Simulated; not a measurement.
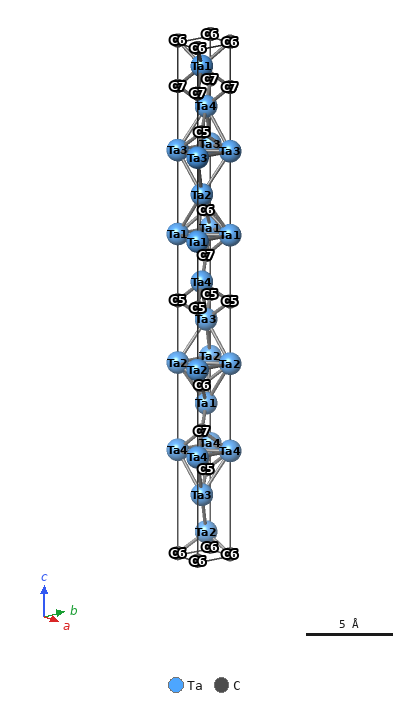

Figure 1. The starting structure (ball-and-stick view of the cell 3 times as large as that of the calculation, set on its symmetry axes, seen slightly off an axis; atoms are numbered from 1 in the order of the input). An atom can appear more than once, as a periodic image.

# Run report: Ta$_{4}$C$_{3}$, geometry relaxation (part 1 of 2)

Ta$_{4}$C$_{3}$ (R3m, 7 atoms in the cell), computed with DFT PBEsol, scalar-relativistic, plane waves, PAW, no spin polarisation.

The structure derives from a Materials Project entry. It belongs to a series of runs on one base structure; here: relaxed at 15 GPa. Figures and captions count atoms from 1; the log counts them from 0 in places.

## Input
```yaml
crystal:
  lattice:
    - [1.5436126054, 0.8912051533, 10.1039692255]
    - [-1.5436126054, 0.8912051533, 10.1039692255]
    - [0.0, -1.7824103065, 10.1039692255]
  atoms:
    - { symbol: Ta, position: [0.3734475578, 0.3734475578, 0.3734475578] }
    - { symbol: Ta, position: [0.6241297783, 0.6241297783, 0.6241297783] }
    - { symbol: Ta, position: [0.2098012571, 0.2098012571, 0.2098012571] }
    - { symbol: Ta, position: [0.794383058, 0.794383058, 0.794383058] }
    - { symbol: C, position: [0.5027518672, 0.5027518672, 0.5027518672] }
    - { symbol: C, position: [0.9959427135, 0.9959427135, 0.9959427135] }
    - { symbol: C, position: [0.0845437781, 0.0845437781, 0.0845437781] }
basis:
  ecutwfc: 420
kpoints:
  mp_grid: { grid: [12, 12, 12] }
hamiltonian:
  xc: pbesol
scf:
  occupations: { method: fermi_dirac, width: 0.15 }
output:
  forces: true
  stress: true
  eigenvalues: true
relax:
  adjacent_minimum: "off"
  f_tol: 0.001
  max_steps: 60
  cell: { stress_tol: 0.02, p_target: 15.0 }
```

Run on 2 threads of Arm Neoverse V2, 24 GiB of memory available, shared host.

Launched with:
```bash
dft run input.yaml --threads 2 --pin off --max-ram 6144MiB --backend cpu --events-out ev --progress --plain --runs-dir out
```

## Log
```
basis.fft_grid_basis auto: the FFT boxes are laid along the combinations [[1, 0, -1], [0, 1, -1], [0, 0, 1]] of the cell's own vectors, 3.087, 3.087 and 10.260 Å long. The dense box has 24×24×72 points. Along the cell's own vectors, as sized, it would have 72×72×72, 9.00 times as many. Of the 6 symmetry operations that the crystal satisfies within crystal.symmetry.tolerance (time reversal apart; of a slab, those that keep its plane) the dense box along the cell's own vectors carries 6, and the one as laid loses 4 of those. basis.fft_grid_basis: typed keeps the cell's own vectors: state it where this run's energies or levels are differenced outside the engine with another run's, or held beside a run that keeps those vectors.
band count auto-derived: 40 (N_el = 64.0; filled up to band 32; 39 by the electrons, moments and atoms)
Engine: dft, aarch64-unknown-linux-gnu
Pseudopotentials: kind: paw
Pseudopotential: Ta, paw, valence charge 13, recommended cutoff 420 eV (normal), Ta.paw
Pseudopotential: C, paw, valence charge 4, recommended cutoff 420 eV (normal), C.paw
Functional definition: PBEsol
  exchange = pbesol_x
  correlation = pbesol_c
Crystal: 7 atoms, lattice volume = 83.399 Å³
Basis set: ecut = 420 eV, 1623 PW (Γ), FFT grids on a1−a3, a2−a3, a3, exchange–correlation on 48×48×144 points (8 copies of the dense FFT grid, shifted against one another)
Bands: 40, of which v1, the nominal top of the filled ones, is band 32 counted from 1 (31 counted from 0)
Symmetry: 6 space group operations
Space group: R3m (ITA 160), of the structure as read, at distance tolerance 4.4e-5 Å
k-points: 189 of 1728 (time reversal used)
Non-local potential: Ta, projectors of the file, l = 0: 3, l = 1: 2, l = 2: 2, l = 3: 1
Non-local potential: C, projectors of the file, l = 0: 2, l = 1: 2, l = 2: 1
PAW form: soft (Blöchl's): semilocal exchange-correlation on the pseudo side does not see the compensation charge
PAW frozen core: Ta, regenerated for the run's functional, and the local potential with it (the file was generated under x = pbe(κ = 0.804, μ = 0.2195149727645171), c = pbe(β = 0.06672455060314922))
PAW frozen core: C, regenerated for the run's functional, and the local potential with it (the file was generated under x = pbe(κ = 0.804, μ = 0.2195149727645171), c = pbe(β = 0.06672455060314922))
PAW one-centre angular grid: Ta, 590 points (default); XC on 64 Gauss nodes
PAW one-centre angular grid: C, 110 points (default); XC on 64 Gauss nodes
Initial density: superposition of atomic densities (neutral atoms: chi_scale 0, normalization atom), corrected by the library's trained network
Initial wavefunctions: pseudopotential atomic-orbital guess
Functional: x = pbesol(κ = 0.804, μ = 0.12345679012345678), c = pbesol(β = 0.046)
SCF iter   1: F=—  HF=-39970.672376 eV  |F-HF|=—  |Δ(HF+E_count)|=         —  Δρ=1.25e-2  dr2=1.09e0  ethr=1.77e-3  ⟨swp⟩=5.3  Hψ=29421  notcnv=0
preconditioner: auto → Kerker (q_TF=auto, 2.611 Å⁻¹)  [metal: Δε(μ)=0.020 eV  Ē_g=7.910 eV  σ=0.150 eV  W_gap=0.03  n_scr=32 (ndim 8)  ℏωp=23.0 eV  f_vac=0.000  D(μ)=1.97/eV (n_scr^D=6)]
SCF iter   2: F=—  HF=-39970.610693 eV  |F-HF|=—  |Δ(HF+E_count)|=   6.17e-2  Δρ=5.10e-3  dr2=2.16e-1  ethr=1.70e-3  ⟨swp⟩=1.0  Hψ=9077  notcnv=0
SCF iter   3: F=—  HF=-39970.596249 eV  |F-HF|=—  |Δ(HF+E_count)|=   1.44e-2  Δρ=1.87e-3  dr2=1.67e-2  ethr=3.38e-4  ⟨swp⟩=1.1  Hψ=7572  notcnv=0
SCF iter   4: F=—  HF=-39970.594209 eV  |F-HF|=—  |Δ(HF+E_count)|=   2.04e-3  Δρ=6.00e-4  dr2=7.61e-4  ethr=2.61e-5  ⟨swp⟩=1.4  Hψ=8024  notcnv=0
SCF iter   5: F=—  HF=-39970.594068 eV  |F-HF|=—  |Δ(HF+E_count)|=   1.41e-4  Δρ=1.86e-4  dr2=3.54e-5  ethr=1.19e-6  ⟨swp⟩=2.0  Hψ=10181  notcnv=0
SCF iter   6: F=—  HF=-39970.594056 eV  |F-HF|=—  |Δ(HF+E_count)|=   1.24e-5  Δρ=4.55e-5  dr2=3.85e-6  ethr=5.54e-8  ⟨swp⟩=2.0  Hψ=10662  notcnv=0
SCF iter   7: F=—  HF=-39970.594055 eV  |F-HF|=—  |Δ(HF+E_count)|=   4.63e-7  Δρ=1.11e-5  dr2=2.09e-7  ethr=6.02e-9  ⟨swp⟩=2.3  Hψ=10199  notcnv=0
SCF iter   8: F=-39970.594055 eV  HF=-39970.594055 eV  |F-HF|=2.33e-8  |Δ(HF+E_count)|=   3.19e-8  Δρ=3.45e-6  dr2=2.68e-8  ethr=1.56e-10  ⟨swp⟩=5.6  Hψ=27900  notcnv=0
SCF 1 converged in 8 iterations: F = -39970.594055 eV  dr2 = 2.68e-8
  greatest PAW one-centre occupation: 1.000 electrons in one spin orbital (limit 2), on the Ta atom at site 0 (counted from 0), in its partial waves of l = 0
relax step   1: F+E_penalty+E_count = -39970.59405512 eV  Δ(F+E_penalty+E_count) = +0.000e0 eV  max|allowed force component| = 1.573e-4 eV/Å  Δτ_max = 0.0000 Å  P = +4.999 GPa  Ω = 83.399 Å³  (8 SCF iters, dr2 threshold 1.00e-7 eV, accepted)
Crystal: 7 atoms, lattice volume = 75.699 Å³
Basis set: ecut = 420 eV, 1425 PW (Γ), FFT grids on a1−a3, a2−a3, a3, exchange–correlation on 48×48×144 points (8 copies of the dense FFT grid, shifted against one another)
Initial density: handed on by an earlier stage of this run
Initial wavefunctions: those handed on with the density
SCF iter   1: F=—  HF=-39969.070368 eV  |F-HF|=—  |Δ(HF+E_count)|=         —  Δρ=2.99e-2  dr2=6.68e0  ethr=3.10e-3  ⟨swp⟩=8.5  Hψ=33075  notcnv=0
preconditioner: auto → Kerker (q_TF=auto, 2.653 Å⁻¹)  [metal: Δε(μ)=0.014 eV  Ē_g=8.320 eV  σ=0.150 eV  W_gap=0.02  n_scr=32 (ndim 8)  ℏωp=24.1 eV  f_vac=0.000  D(μ)=2.57/eV (n_scr^D=18)]
SCF iter   2: F=—  HF=-39968.725984 eV  |F-HF|=—  |Δ(HF+E_count)|=   3.44e-1  Δρ=1.34e-2  dr2=1.27e0  ethr=3.10e-3  ⟨swp⟩=2.4  Hψ=9895  notcnv=0
SCF iter   3: F=—  HF=-39968.638421 eV  |F-HF|=—  |Δ(HF+E_count)|=   8.76e-2  Δρ=3.66e-3  dr2=4.63e-2  ethr=1.98e-3  ⟨swp⟩=1.9  Hψ=8188  notcnv=0
SCF iter   4: F=—  HF=-39968.632260 eV  |F-HF|=—  |Δ(HF+E_count)|=   6.16e-3  Δρ=1.18e-3  dr2=3.60e-3  ethr=7.24e-5  ⟨swp⟩=1.7  Hψ=9333  notcnv=0
SCF iter   5: F=—  HF=-39968.631749 eV  |F-HF|=—  |Δ(HF+E_count)|=   5.11e-4  Δρ=3.89e-4  dr2=1.97e-4  ethr=5.63e-6  ⟨swp⟩=2.0  Hψ=10076  notcnv=0
SCF iter   6: F=—  HF=-39968.631713 eV  |F-HF|=—  |Δ(HF+E_count)|=   3.54e-5  Δρ=9.25e-5  dr2=1.05e-5  ethr=3.08e-7  ⟨swp⟩=2.0  Hψ=10484  notcnv=0
SCF iter   7: F=—  HF=-39968.631711 eV  |F-HF|=—  |Δ(HF+E_count)|=   1.72e-6  Δρ=2.96e-5  dr2=1.49e-6  ethr=1.65e-8  ⟨swp⟩=2.0  Hψ=10703  notcnv=0
SCF iter   8: F=-39968.631711 eV  HF=-39968.631711 eV  |F-HF|=1.10e-7  |Δ(HF+E_count)|=   2.34e-7  Δρ=6.43e-6  dr2=1.25e-7  ethr=1.09e-9  ⟨swp⟩=6.8  Hψ=30770  notcnv=0
SCF 2 converged in 8 iterations: F = -39968.631711 eV  dr2 = 1.25e-7
relax step   2: F+E_penalty+E_count = -39968.63171106 eV  Δ(F+E_penalty+E_count) = +1.962e0 eV  max|allowed force component| = 5.217e0 eV/Å  Δτ_max = 0.1951 Å  P = +40.013 GPa  Ω = 75.699 Å³  energy of the carried Pulay correction = +1.269e-2 eV  (8 SCF iters, dr2 threshold 7.00e-7 eV, rejected (line search))
Crystal: 7 atoms, lattice volume = 81.450 Å³
Basis set: ecut = 420 eV, 1587 PW (Γ), FFT grids on a1−a3, a2−a3, a3, exchange–correlation on 48×48×144 points (8 copies of the dense FFT grid, shifted against one another)
SCF iter   1: F=—  HF=-39970.910099 eV  |F-HF|=—  |Δ(HF+E_count)|=         —  Δρ=2.82e-2  dr2=6.86e0  ethr=3.10e-3  ⟨swp⟩=8.7  Hψ=36340  notcnv=0
preconditioner: auto → Kerker (q_TF=auto, 2.621 Å⁻¹)  [metal: Δε(μ)=0.001 eV  Ē_g=8.155 eV  σ=0.150 eV  W_gap=0.00  n_scr=32 (ndim 8)  ℏωp=23.3 eV  f_vac=0.000  D(μ)=2.49/eV (n_scr^D=6)]
SCF iter   2: F=—  HF=-39970.580853 eV  |F-HF|=—  |Δ(HF+E_count)|=   3.29e-1  Δρ=1.24e-2  dr2=1.20e0  ethr=3.10e-3  ⟨swp⟩=2.6  Hψ=9906  notcnv=0
SCF iter   3: F=—  HF=-39970.498445 eV  |F-HF|=—  |Δ(HF+E_count)|=   8.24e-2  Δρ=3.91e-3  dr2=7.81e-2  ethr=1.88e-3  ⟨swp⟩=1.8  Hψ=7977  notcnv=0
SCF iter   4: F=—  HF=-39970.488737 eV  |F-HF|=—  |Δ(HF+E_count)|=   9.71e-3  Δρ=1.25e-3  dr2=2.54e-3  ethr=1.22e-4  ⟨swp⟩=1.7  Hψ=9123  notcnv=0
SCF iter   5: F=—  HF=-39970.488157 eV  |F-HF|=—  |Δ(HF+E_count)|=   5.80e-4  Δρ=4.52e-4  dr2=1.72e-4  ethr=3.97e-6  ⟨swp⟩=2.0  Hψ=10677  notcnv=0
SCF iter   6: F=—  HF=-39970.488108 eV  |F-HF|=—  |Δ(HF+E_count)|=   4.88e-5  Δρ=1.23e-4  dr2=3.60e-5  ethr=2.69e-7  ⟨swp⟩=2.0  Hψ=10567  notcnv=0
SCF iter   7: F=—  HF=-39970.488099 eV  |F-HF|=—  |Δ(HF+E_count)|=   9.55e-6  Δρ=3.23e-5  dr2=2.58e-6  ethr=5.62e-8  ⟨swp⟩=2.0  Hψ=9636  notcnv=0
SCF iter   8: F=—  HF=-39970.488098 eV  |F-HF|=—  |Δ(HF+E_count)|=   5.13e-7  Δρ=8.17e-6  dr2=1.43e-7  ethr=4.03e-9  ⟨swp⟩=2.0  Hψ=10375  notcnv=0
SCF iter   9: F=—  HF=-39970.488098 eV  |F-HF|=—  |Δ(HF+E_count)|=   2.37e-8  Δρ=1.66e-6  dr2=5.50e-9  ethr=2.24e-10  ⟨swp⟩=2.3  Hψ=10043  notcnv=0
SCF iter  10: F=—  HF=-39970.488098 eV  |F-HF|=—  |Δ(HF+E_count)|=   1.14e-9  Δρ=4.12e-7  dr2=3.01e-10  ethr=8.59e-12  ⟨swp⟩=2.0  Hψ=10097  notcnv=0
SCF iter  11: F=—  HF=-39970.488098 eV  |F-HF|=—  |Δ(HF+E_count)|=  4.37e-11  Δρ=1.54e-7  dr2=4.74e-11  ethr=1.00e-12  ⟨swp⟩=2.0  Hψ=10187  notcnv=0
SCF iter  12: F=-39970.488098 eV  HF=-39970.488098 eV  |F-HF|=1.46e-11  |Δ(HF+E_count)|=    0.00e0  Δρ=4.03e-8  dr2=3.88e-12  ethr=1.00e-12  ⟨swp⟩=6.9  Hψ=33900  notcnv=0
the search or the solves at the SCF's close seem to have found levels that the self-consistency loop had missed (the run counts 2). By its estimate they hold 1.17e-12 electrons. The energies and the density leave them out; if the run goes on with those levels, later outputs use occupations computed again with them
SCF 3 converged in 12 iterations: F = -39970.488098 eV  dr2 = 3.88e-12
relax step   3: F+E_penalty+E_count = -39970.48809820 eV  Δ(F+E_penalty+E_count) = +1.060e-1 eV  max|allowed force component| = 1.132e-1 eV/Å  Δτ_max = 0.0102 Å  P = +12.965 GPa  Ω = 81.450 Å³  energy of the carried Pulay correction = +3.105e-3 eV  (12 SCF iters, accepted)
Crystal: 7 atoms, lattice volume = 80.986 Å³
iter 1 solved again at ethr=8.61e-6 eV; its pass at ethr=3.10e-3 eV (dr2=5.51e-3 eV) is discarded
SCF iter   1: F=—  HF=-39970.449193 eV  |F-HF|=—  |Δ(HF+E_count)|=         —  Δρ=1.12e-3  dr2=5.39e-3  ethr=8.61e-6  ⟨swp⟩=2.0  Hψ=34750  notcnv=0
preconditioner: auto → Kerker (q_TF=auto, 2.623 Å⁻¹)  [metal: Δε(μ)=0.002 eV  Ē_g=8.119 eV  σ=0.150 eV  W_gap=0.00  n_scr=32 (ndim 8)  ℏωp=23.3 eV  f_vac=0.000  D(μ)=2.08/eV (n_scr^D=6)]
SCF iter   2: F=—  HF=-39970.448809 eV  |F-HF|=—  |Δ(HF+E_count)|=   3.84e-4  Δρ=4.13e-4  dr2=1.15e-3  ethr=8.42e-6  ⟨swp⟩=1.0  Hψ=7560  notcnv=0
SCF iter   3: F=—  HF=-39970.448717 eV  |F-HF|=—  |Δ(HF+E_count)|=   9.19e-5  Δρ=1.37e-4  dr2=9.04e-5  ethr=1.79e-6  ⟨swp⟩=1.0  Hψ=7569  notcnv=0
SCF iter   4: F=—  HF=-39970.448701 eV  |F-HF|=—  |Δ(HF+E_count)|=   1.54e-5  Δρ=5.70e-5  dr2=6.58e-6  ethr=1.41e-7  ⟨swp⟩=1.5  Hψ=8353  notcnv=0
SCF iter   5: F=-39970.448700 eV  HF=-39970.448700 eV  |F-HF|=1.79e-7  |Δ(HF+E_count)|=   1.31e-6  Δρ=1.60e-5  dr2=2.81e-7  ethr=1.09e-9  ⟨swp⟩=4.7  Hψ=33955  notcnv=0
SCF 4 converged in 5 iterations: F = -39970.448700 eV  dr2 = 2.81e-7
relax step   4: F+E_penalty+E_count = -39970.44870000 eV  Δ(F+E_penalty+E_count) = +3.940e-2 eV  max|allowed force component| = 3.310e-2 eV/Å  Δτ_max = 0.0040 Å  P = +15.024 GPa  Ω = 80.986 Å³  energy of the carried Pulay correction = +3.855e-3 eV  (5 SCF iters, dr2 threshold 7.00e-7 eV, accepted)
Crystal: 7 atoms, lattice volume = 81.000 Å³
iter 1 solved again at ethr=1.88e-7 eV; its pass at ethr=3.10e-3 eV (dr2=1.20e-4 eV) is discarded
SCF iter   1: F=—  HF=-39970.450071 eV  |F-HF|=—  |Δ(HF+E_count)|=         —  Δρ=1.89e-4  dr2=1.10e-4  ethr=1.88e-7  ⟨swp⟩=1.6  Hψ=29320  notcnv=0
preconditioner: auto → Kerker (q_TF=auto, 2.623 Å⁻¹)  [metal: Δε(μ)=0.007 eV  Ē_g=8.117 eV  σ=0.150 eV  W_gap=0.01  n_scr=32 (ndim 8)  ℏωp=23.3 eV  f_vac=0.000  D(μ)=2.08/eV (n_scr^D=6)]
SCF iter   2: F=—  HF=-39970.450061 eV  |F-HF|=—  |Δ(HF+E_count)|=   1.00e-5  Δρ=8.84e-5  dr2=3.03e-5  ethr=1.72e-7  ⟨swp⟩=1.3  Hψ=7623  notcnv=0
SCF iter   3: F=—  HF=-39970.450048 eV  |F-HF|=—  |Δ(HF+E_count)|=   1.33e-5  Δρ=2.42e-5  dr2=2.39e-6  ethr=4.74e-8  ⟨swp⟩=2.0  Hψ=8383  notcnv=0
SCF iter   4: F=-39970.450047 eV  HF=-39970.450047 eV  |F-HF|=3.30e-8  |Δ(HF+E_count)|=   5.26e-7  Δρ=6.91e-6  dr2=5.06e-8  ethr=1.07e-10  ⟨swp⟩=4.2  Hψ=32229  notcnv=0
SCF 5 converged in 4 iterations: F = -39970.450047 eV  dr2 = 5.06e-8
relax step   5: F+E_penalty+E_count = -39970.45004736 eV  Δ(F+E_penalty+E_count) = -1.347e-3 eV  max|allowed force component| = 2.466e-3 eV/Å  Δτ_max = 0.0009 Å  P = +14.997 GPa  Ω = 81.000 Å³  energy of the carried Pulay correction = +3.832e-3 eV  (4 SCF iters, dr2 threshold 6.85e-8 eV, accepted)
iter 1 solved again at ethr=1.34e-9 eV; its pass at ethr=3.10e-3 eV (dr2=8.55e-7 eV) is discarded
SCF iter   1: F=—  HF=-39970.450031 eV  |F-HF|=—  |Δ(HF+E_count)|=         —  Δρ=1.92e-5  dr2=8.51e-7  ethr=1.34e-9  ⟨swp⟩=2.1  Hψ=34853  notcnv=0
SCF iter   2: F=—  HF=-39970.450024 eV  |F-HF|=—  |Δ(HF+E_count)|=   6.87e-6  Δρ=1.01e-5  dr2=2.44e-7  ethr=1.33e-9  ⟨swp⟩=1.0  Hψ=7562  notcnv=0
SCF iter   3: F=—  HF=-39970.450024 eV  |F-HF|=—  |Δ(HF+E_count)|=   5.66e-8  Δρ=2.84e-6  dr2=2.75e-8  ethr=3.81e-10  ⟨swp⟩=2.1  Hψ=9438  notcnv=0
SCF iter   4: F=-39970.450024 eV  HF=-39970.450024 eV  |F-HF|=9.09e-10  |Δ(HF+E_count)|=   6.69e-9  Δρ=9.07e-7  dr2=1.20e-9  ethr=2.13e-12  ⟨swp⟩=3.4  Hψ=30324  notcnv=0
SCF 6 converged in 4 iterations: F = -39970.450024 eV  dr2 = 1.20e-9
relax step   6: F+E_penalty+E_count = -39970.45002381 eV  Δ(F+E_penalty+E_count) = +2.355e-5 eV  max|allowed force component| = 1.371e-3 eV/Å  Δτ_max = 0.0001 Å  P = +15.000 GPa  Ω = 81.000 Å³  energy of the carried Pulay correction = +3.833e-3 eV  (4 SCF iters, dr2 threshold 1.37e-9 eV, accepted)
iter 1 solved again at ethr=1.52e-10 eV; its pass at ethr=3.10e-3 eV (dr2=9.74e-8 eV) is discarded
SCF iter   1: F=—  HF=-39970.450036 eV  |F-HF|=—  |Δ(HF+E_count)|=         —  Δρ=6.71e-6  dr2=9.73e-8  ethr=1.52e-10  ⟨swp⟩=2.1  Hψ=34866  notcnv=0
SCF iter   2: F=—  HF=-39970.450029 eV  |F-HF|=—  |Δ(HF+E_count)|=   6.78e-6  Δρ=3.27e-6  dr2=2.40e-8  ethr=1.52e-10  ⟨swp⟩=1.0  Hψ=7560  notcnv=0
SCF iter   3: F=—  HF=-39970.450029 eV  |F-HF|=—  |Δ(HF+E_count)|=   3.74e-9  Δρ=6.44e-7  dr2=1.32e-9  ethr=3.75e-11  ⟨swp⟩=1.5  Hψ=8359  notcnv=0
SCF iter   4: F=—  HF=-39970.450029 eV  |F-HF|=—  |Δ(HF+E_count)|=  2.18e-10  Δρ=2.39e-7  dr2=1.50e-10  ethr=2.06e-12  ⟨swp⟩=2.0  Hψ=9741  notcnv=0
SCF iter   5: F=-39970.450029 eV  HF=-39970.450029 eV  |F-HF|=0.00e0  |Δ(HF+E_count)|=  2.91e-11  Δρ=7.35e-8  dr2=6.37e-12  ethr=1.00e-12  ⟨swp⟩=4.0  Hψ=23613  notcnv=0
SCF 7 converged in 5 iterations: F = -39970.450029 eV  dr2 = 6.37e-12
relax step   7: F+E_penalty+E_count = -39970.45002938 eV  Δ(F+E_penalty+E_count) = -5.564e-6 eV  max|allowed force component| = 8.113e-5 eV/Å  Δτ_max = 0.0000 Å  P = +15.000 GPa  Ω = 81.000 Å³  energy of the carried Pulay correction = +3.833e-3 eV  (5 SCF iters, dr2 threshold 1.17e-10 eV, accepted)
Initial wavefunctions: pseudopotential atomic-orbital guess (no wavefunctions were taken with the density)
iter 1 solved again at ethr=7.99e-8 eV; its pass at ethr=3.10e-3 eV (dr2=5.11e-5 eV) is discarded
SCF iter   1: F=—  HF=-39970.446642 eV  |F-HF|=—  |Δ(HF+E_count)|=         —  Δρ=1.07e-4  dr2=1.57e-6  ethr=7.99e-8  ⟨swp⟩=3.4  Hψ=50726  notcnv=0
SCF iter   2: F=—  HF=-39970.446633 eV  |F-HF|=—  |Δ(HF+E_count)|=   8.78e-6  Δρ=5.66e-5  dr2=3.35e-7  ethr=2.46e-9  ⟨swp⟩=2.1  Hψ=10217  notcnv=0
SCF iter   3: F=—  HF=-39970.446633 eV  |F-HF|=—  |Δ(HF+E_count)|=   2.99e-7  Δρ=7.26e-6  dr2=6.28e-9  ethr=5.24e-10  ⟨swp⟩=2.6  Hψ=10499  notcnv=0
SCF iter   4: F=—  HF=-39970.446633 eV  |F-HF|=—  |Δ(HF+E_count)|=   4.59e-9  Δρ=5.55e-7  dr2=1.50e-10  ethr=9.81e-12  ⟨swp⟩=2.5  Hψ=13762  notcnv=0
SCF iter   5: F=—  HF=-39970.446633 eV  |F-HF|=—  |Δ(HF+E_count)|=  2.18e-11  Δρ=9.22e-8  dr2=1.35e-11  ethr=1.00e-12  ⟨swp⟩=6.8  Hψ=34388  notcnv=0
SCF iter   6: F=-39970.446633 eV  HF=-39970.446633 eV  |F-HF|=1.46e-11  |Δ(HF+E_count)|=  1.46e-11  Δρ=2.42e-8  dr2=6.80e-13  ethr=1.00e-12  ⟨swp⟩=5.0  Hψ=28834  notcnv=0
SCF 8 converged in 6 iterations: F = -39970.446633 eV  dr2 = 6.80e-13
relax step   8: F+E_penalty+E_count = -39970.44663312 eV  Δ(F+E_penalty+E_count) = +3.396e-3 eV  max|allowed force component| = 2.974e-4 eV/Å  Δτ_max = 0.0000 Å  P = +14.940 GPa  Ω = 81.000 Å³  stress off target by 6.09e-2 GPa  SCF on the basis re-selected at this cell (its energy is not comparable with the rows above)  (6 SCF iters)
basis re-selected at this cell: Δ(F+E_penalty+E_count) = +3.396e-3 eV, ΔP = -0.060 GPa vs the last step (what re-selecting the basis moved, of the pressure what is left beyond the Pulay correction that the steps carried, after the strain that the cell walked since its last selection, with what the two solves' SCF thresholds leave and, on support functions, any second-order correction that the steps lacked; it is no measure of the basis error at this ecutwfc). This SCF's stress stands 6.09e-2 GPa from its target on what of the cell is left free (relax.cell.stress_tol is 2.00e-2 GPa) and its largest allowed force component is 2.97e-4 eV/Å (relax.f_tol is 1.00e-3 eV/Å): not within both, so this SCF does not close the relaxation
iter 1 solved again at ethr=4.55e-9 eV; its pass at ethr=3.10e-3 eV (dr2=2.91e-6 eV) is discarded
```

Timing: the PBEsol cell relaxation behind this (7 atoms in its input) took 4.4 min of wall time on 2 threads of Arm Neoverse V2. The machine was shared with other jobs. The program was a development build.
